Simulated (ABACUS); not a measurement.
# Run report: BN, single-point calculation at one volume of an equation of state (part 1 of 2)

BN (4 atoms in the cell), computed with Kohn-Sham DFT of a periodic cell, PBE, SG15 ONCV 1.2 PBE, no spin polarisation (ABACUS 3.10.1).

The structure derives from an entry of the Crystallography Open Database. It belongs to a series of runs on one base structure; here: volume scaled by 1.02.

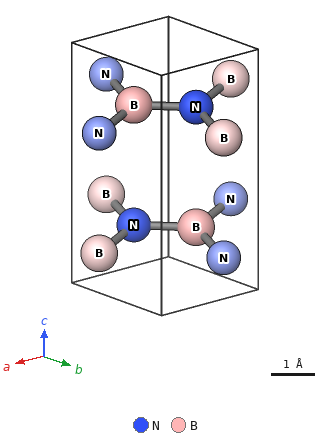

**Figure 1.** The structure (ball-and-stick view of the cell of the calculation, seen at an oblique angle; neighbours outside the cell are drawn fainter). Near neighbours in the crystal (not all of them lie inside the picture): N has 3 B at 1.45 Å; B has 3 N at 1.45 Å.

The input:
```
INPUT_PARAMETERS
suffix              BN
calculation         scf
basis_type          lcao
pseudo_dir          ./
orbital_dir         ./
symmetry            1
dft_functional      pbe
ecutwfc             100
pseudo_rcut         10
nspin               1
nbands              12
ks_solver           genelpa
smearing_method     fd
smearing_sigma      0.00367493
scf_thr             1e-07
scf_nmax            100
mixing_type         broyden
mixing_beta         0.7
cal_force           1
cal_stress          1
out_mul             1
```

File STRU:
```
ATOMIC_SPECIES
N 14.0070 N_ONCV_PBE-1.2.upf
B 10.8100 B_ONCV_PBE-1.2.upf

NUMERICAL_ORBITAL
N_confined-atom_6au_2s2p1d.orb
B_confined-atom_7au_2s2p1d.orb

LATTICE_CONSTANT
1.8897261246

LATTICE_VECTORS
2.5147851179 0.0000000000 0.0000000000
-1.2573925590 2.1778677972 0.0000000000
0.0000000000 0.0000000000 6.6796463138

ATOMIC_POSITIONS
Direct

N
0.0
2
0.6666666667 0.3333333333 0.2500000000 1 1 1
0.3333333333 0.6666666667 0.7500000000 1 1 1

B
0.0
2
0.6666666667 0.3333333333 0.7500000000 1 1 1
0.3333333333 0.6666666667 0.2500000000 1 1 1
```

File KPT:
```
K_POINTS
0
Gamma
11 11 4 0 0 0
```

Machine: 4 threads of Intel Xeon (Sapphire Rapids), 16 GiB of memory available, shared host.

Run as:
```bash
OMP_NUM_THREADS=1 mpirun -np 4 abacus > log
```

The program's output:
```
ABACUS v3.10.1

               Atomic-orbital Based Ab-initio Computation at UStc

 ------------------------------------------------------------------------------------

 READING GENERAL INFORMATION
                           global_out_dir = OUT.BN/
                           global_in_card = INPUT
                               pseudo_dir = ./
                              orbital_dir = ./
                                    DSIZE = 4
                                    GSIZE = 1

 READING UNITCELL INFORMATION
                                    ntype = 2
                  lattice constant (Bohr) = 1.88973
              lattice constant (Angstrom) = 1

 READING ATOM TYPE 1
                               atom label = N
                      L=0, number of zeta = 2
                      L=1, number of zeta = 2
                      L=2, number of zeta = 1
             number of atom for this type = 2

 READING ATOM TYPE 2
                               atom label = B
                      L=0, number of zeta = 2
                      L=1, number of zeta = 2
                      L=2, number of zeta = 1
             number of atom for this type = 2

                        TOTAL ATOM NUMBER = 4
DIRECT COORDINATES
    atom                   x                   y                   z     mag                  vx                  vy                  vz
taud_N1            0.6666666667        0.3333333333        0.2500000000  0.0000        0.0000000000        0.0000000000        0.0000000000
taud_N2            0.3333333333        0.6666666667        0.7500000000  0.0000        0.0000000000        0.0000000000        0.0000000000
taud_B1            0.6666666667        0.3333333333        0.7500000000  0.0000        0.0000000000        0.0000000000        0.0000000000
taud_B2            0.3333333333        0.6666666667        0.2500000000  0.0000        0.0000000000        0.0000000000        0.0000000000

                          Volume (Bohr^3) = 246.878
                             Volume (A^3) = 36.5835

 Lattice vectors: (Cartesian coordinate: in unit of a_0)
             +2.51479                  +0                  +0
             -1.25739            +2.17787                  +0
                   +0                  +0            +6.67965
 Reciprocal vectors: (Cartesian coordinate: in unit of 2 pi/a_0)
            +0.397648           +0.229582                  -0
                   -0           +0.459165                  -0
                   +0                  -0           +0.149709
 The esolver type has been set to : ksdft_lcao

                PAO radial cut off (Bohr) = 10

 Read in pseudopotential file is N_ONCV_PBE-1.2.upf
                     pseudopotential type = NC
          exchange-correlation functional = PBE
                 nonlocal core correction = 0
                        valence electrons = 5
                                     lmax = 1
                           number of zeta = 0
                     number of projectors = 4
                           L of projector = 0
                           L of projector = 0
                           L of projector = 1
                           L of projector = 1
                PAO radial cut off (Bohr) = 10

 Read in pseudopotential file is B_ONCV_PBE-1.2.upf
                     pseudopotential type = NC
          exchange-correlation functional = PBE
                 nonlocal core correction = 0
                        valence electrons = 3
                                     lmax = 1
                           number of zeta = 0
                     number of projectors = 4
                           L of projector = 0
                           L of projector = 0
                           L of projector = 1
                           L of projector = 1
     initial pseudo atomic orbital number = 0

 SETUP THE ELECTRONS NUMBER
             electron number of element N = 5
       total electron number of element N = 10
             electron number of element B = 3
       total electron number of element B = 6
            AUTOSET number of electrons:  = 16
                           occupied bands = 8
                                   NLOCAL = 52
                                   NBANDS = 12
                                   NBANDS = 12
                                   NLOCAL = 52

 SETUP THE PLANE WAVE BASIS
 energy cutoff for charge/potential (unit:Ry) = 400
            fft grid for charge/potential = [ 32, 32, 81 ]
                        fft grid division = [ 4, 4, 3 ]
        big fft grid for charge/potential = [ 8, 8, 27 ]
                                     nbxx = 448
                                     nrxx = 21504

 SETUP PLANE WAVES FOR CHARGE/POTENTIAL
                    number of plane waves = 33261
                         number of sticks = 625

 PARALLEL PW FOR CHARGE/POTENTIAL
     PROC   COLUMNS(POT)             PW
        1            156           8314
        2            156           8316
        3            156           8316
        4            157           8315
 --------------- sum -------------------
        4            625          33261
                            number of |g| = 1577
                                  max |g| = 36.1811
                                  min |g| = 0.210832

----------- Double Check Mixing Parameters Begin ------------
mixing_type: broyden
mixing_beta: 0.7
mixing_gg0: 1
mixing_gg0_min: 0.1
mixing_ndim: 8
----------- Double Check Mixing Parameters End ------------

 LATTICE VECTORS: (CARTESIAN COORDINATE: IN UNIT OF A0)
             +2.51479                  +0                  +0
             -1.25739            +2.17787                  +0
                   +0                  +0            +6.67965
                       right hand lattice = 1
                                   NORM_A = 2.51479
                                   NORM_B = 2.51479
                                   NORM_C = 6.67965
                           ALPHA (DEGREE) = 90
                           BETA  (DEGREE) = 90
                           GAMMA (DEGREE) = 120

 The lattice vectors have been changed (STRU_SIMPLE.cif)

(for optimal symmetric configuration:)
                             BRAVAIS TYPE = 4
                     BRAVAIS LATTICE NAME = 04. Hexagonal cell
                                    ibrav = 4
                                    IBRAV = 4
                                  BRAVAIS = HEXAGONAL CELL
                       LATTICE CONSTANT A = 2.51479
                                C/A RATIO = 2.65615
Original cell was already a primitive cell.
                        ROTATION MATRICES = 24
              PURE POINT GROUP OPERATIONS = 12
                   SPACE GROUP OPERATIONS = 24
                                       C2 = 3
                                       C3 = 2
                                       C4 = 0
                                       C6 = 0
                                       S1 = 3
                                       S3 = 0
                                       S4 = 0
                                       S6 = 2
                              POINT GROUP = D_3d
                                       C2 = 7
                                       C3 = 2
                                       C4 = 0
                                       C6 = 2
                                       S1 = 7
                                       S3 = 2
                                       S4 = 0
                                       S6 = 2
               POINT GROUP IN SPACE GROUP = D_6h

 SETUP K-POINTS
                                    nspin = 1
                   Input type of k points = Monkhorst-Pack(Gamma)
                                   nkstot = 484
                       right hand lattice = 1
(for reciprocal lattice: )
                             BRAVAIS TYPE = 4
                     BRAVAIS LATTICE NAME = 04. Hexagonal cell
                                    ibrav = 4
                       right hand lattice = 1
(for k-lattice: )
                             BRAVAIS TYPE = 4
                     BRAVAIS LATTICE NAME = 04. Hexagonal cell
                                    ibrav = 4
                       right hand lattice = 1
                        ROTATION MATRICES = 24
                               nkstot_ibz = 48
K-POINTS REDUCTION ACCORDING TO SYMMETRY
     IBZ    DIRECT_X    DIRECT_Y    DIRECT_Z  WEIGHT  ibz2bz
       1  0.00000000  0.00000000  0.00000000  0.0021       0
       2 -0.09090909  0.09090909  0.00000000  0.0124       1
       3 -0.18181818  0.18181818  0.00000000  0.0124       2
       4 -0.27272727  0.27272727  0.00000000  0.0124       3
       5 -0.36363636  0.36363636  0.00000000  0.0124       4
       6 -0.45454545  0.45454545  0.00000000  0.0124       5
       7 -0.09090909  0.18181818  0.00000000  0.0124      12
       8 -0.18181818  0.27272727  0.00000000  0.0248      13
       9 -0.27272727  0.36363636  0.00000000  0.0248      14
      10 -0.36363636  0.45454545  0.00000000  0.0248      15
      11  0.45454545  0.45454545  0.00000000  0.0124      16
      12 -0.18181818  0.36363636  0.00000000  0.0124      24
      13 -0.27272727  0.45454545  0.00000000  0.0248      25
      14  0.45454545  0.36363636  0.00000000  0.0248      26
      15  0.45454545  0.27272727  0.00000000  0.0124      36
      16  0.36363636  0.36363636  0.00000000  0.0124      37
      17  0.00000000  0.00000000  0.25000000  0.0041     121
      18 -0.09090909  0.09090909  0.25000000  0.0248     122
      19 -0.18181818  0.18181818  0.25000000  0.0248     123
      20 -0.27272727  0.27272727  0.25000000  0.0248     124
      21 -0.36363636  0.36363636  0.25000000  0.0248     125
      22 -0.45454545  0.45454545  0.25000000  0.0248     126
      23 -0.09090909  0.18181818  0.25000000  0.0248     133
      24 -0.18181818  0.27272727  0.25000000  0.0496     134
      25 -0.27272727  0.36363636  0.25000000  0.0496     135
      26 -0.36363636  0.45454545  0.25000000  0.0496     136
      27  0.45454545  0.45454545  0.25000000  0.0248     137
      28 -0.18181818  0.36363636  0.25000000  0.0248     145
      29 -0.27272727  0.45454545  0.25000000  0.0496     146
      30  0.45454545  0.36363636  0.25000000  0.0496     147
[... 18 further k points ...]

                               nkstot now = 48
[... K-POINTS DIRECT COORDINATES: 48 rows ...]

           k-point number in this process = 48
       minimum distributed K point number = 48
[... stars of the k points ...]

[... K-POINTS CARTESIAN COORDINATES: 48 rows ...]

[... K-POINTS DIRECT COORDINATES: 48 rows ...]

 SETUP PLANE WAVES FOR WAVE FUNCTIONS
     energy cutoff for wavefunc (unit:Ry) = 100
              fft grid for wave functions = [ 32, 32, 81 ]
                    number of plane waves = 5907
                         number of sticks = 199

 PARALLEL PW FOR WAVE FUNCTIONS
     PROC   COLUMNS(POT)             PW
        1             50           1478
        2             50           1478
        3             50           1480
        4             49           1471
 --------------- sum -------------------
        4            199           5907

 SET NONLOCAL PSEUDOPOTENTIAL PROJECTORS
 SET NONLOCAL PSEUDOPOTENTIAL PROJECTORS
 max number of nonlocal projetors among all species is 4

 -------------------------------------------
 SELF-CONSISTENT
 -------------------------------------------

 SETUP SEARCHING RADIUS FOR PROGRAM TO SEARCH ADJACENT ATOMS
                  longest orb rcut (Bohr) = 7
   longest nonlocal projector rcut (Bohr) = 1.94
                     search radius (Bohr) = 17.9
              searching radius is (Bohr)) = 17.9
         searching radius unit is (Bohr)) = 1.89
                         PeriodicBoundary = 1
                        Radius(unit:lat0) = 9.46
                                   glayer = [ 6, 6, 3 ]
                             glayer_minus = [ 5, 5, 2 ]

Find the coordinate range of the input atom(unit:lat0).
                                  min_tau = [ -18.9, -10.2, -11.7 ]
                                  max_tau = [ 20.1, 12.3, 18.4 ]
                                BoxNumber = [ 11, 11, 5 ]

 SETUP EXTENDED REAL SPACE GRID FOR GRID INTEGRATION
                          real space grid = [ 32, 32, 81 ]
                 big cell numbers in grid = [ 8, 8, 27 ]
             meshcell numbers in big cell = [ 4, 4, 3 ]
                        extended fft grid = [ 14, 14, 15 ]
                dimension of extened grid = [ 37, 37, 58 ]
                            UnitCellTotal = 75
              Atom number in sub-FFT-grid = 4
    Local orbitals number in sub-FFT-grid = 52
                                ParaV.nnr = 46480
                                 init_chg = atomic

 LCAO ALGORITHM --------------- ION=   1  ELEC=   1--------------------------------

 Density error is 0.213373041493
----------------------------------------------------------
     Energy           Rydberg                 eV
```
